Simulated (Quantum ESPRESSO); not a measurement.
# Phonons of Sr

Strontium (Sr), cubic, space group Fm3̄m (No. 225), with a = 5.783 Å. The plot shows phonons computed with LDA in Quantum ESPRESSO by density-functional perturbation theory on 4 × 4 × 4 wavevectors (a plane-wave cutoff of 925 eV and 8 × 8 × 8 k-points), at the computed lattice constants. The density of states beside it is slightly smoothed.

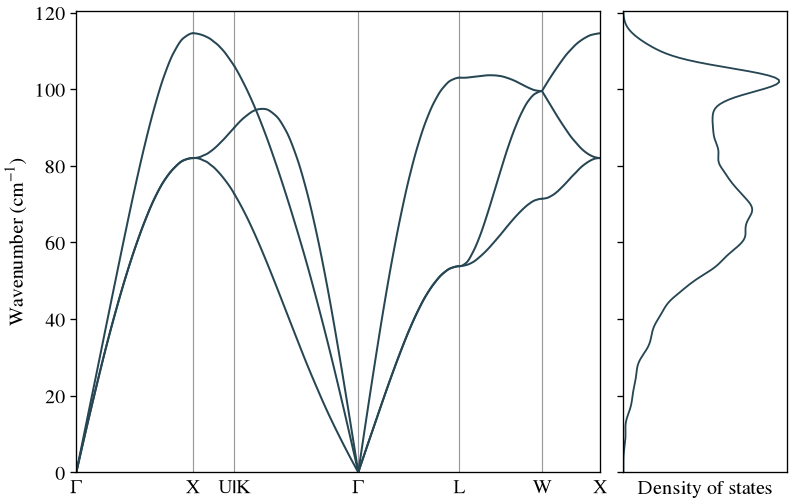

On the lines shown the spectrum ends at 115 cm⁻¹, at X. Half of the modes lie below 74.0 cm⁻¹. The slopes of the acoustic branches next to Γ give speeds of sound towards X of 2.3 km/s for the two transverse waves and 2.6 km/s for the longitudinal one. Along Γ–X, for example, the two lowest branches coincide: they are the transverse acoustic pair, which reaches 82.0 cm⁻¹ at X. With these modes the heat capacity at 300 K is 99 % of the Dulong–Petit value.

Measured cost of this study's runs, whether or not they are used above (LDA, Sr, 1 atom, k-mesh 8×8×8, cutoff 68 Ry), on shared hosts:

| program | run | q-mesh | hardware | wall time |
| --- | --- | --- | --- | --- |
| Quantum ESPRESSO's pw.x | SCF | – | 4 MPI ranks of Arm Neoverse V1 | 5.2 s |
| Quantum ESPRESSO's ph.x | phonons by linear response | 4×4×4 | 4 MPI ranks of Arm Neoverse V1 | 16 min |
| Quantum ESPRESSO's matdyn.x | phonon dispersion | 4×4×4 | 1 thread of Arm Neoverse V1 | 0.45 s |

Each time is that of one step. Some steps read the files of earlier runs, which need not all be listed here.

[This study's Quantum ESPRESSO runs used version 7.5.]
